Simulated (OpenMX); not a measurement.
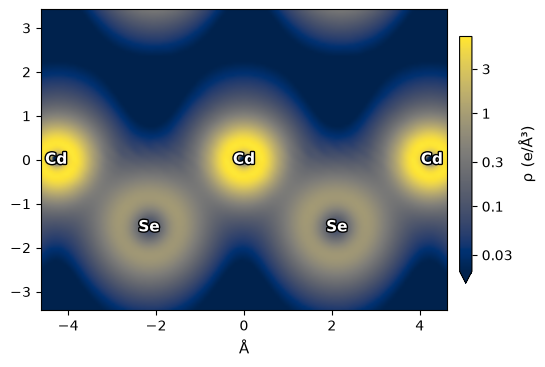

CdSe. Valence electron density on the (101) plane of the conventional cell.

Space group P1; a structure from a database of computed crystals, not necessarily the ambient phase; changed on purpose from its base cell (cell strained at random at fixed volume).

All numbers below come from OpenMX Kohn-Sham DFT of a periodic cell, LDA-PW92, OpenMX 2013 LDA set (OpenMX 3.8.5).

In a pseudopotential calculation such maps are meaningful between the atoms, not at the nuclei.

> Read the bonding off the picture.

- Atoms in the plane: Cd and Se.
- Cd–Se (2.61 Å): ρ at the midpoint is about 0.37 e/Å³.
- Cd–Se (2.65 Å): the density is about 0.34 e/Å³ at the midpoint.
- Between the atoms the lowest density in this plane is 0.008 e/Å³.

Time and hardware: the OpenMX run behind this (2 atoms in its input) took 2 min of wall time on one thread of Arm Neoverse V1. Command: `openmx CdSe.dat -nt 1 > CdSe.std`. The host was shared, so the time is rough.
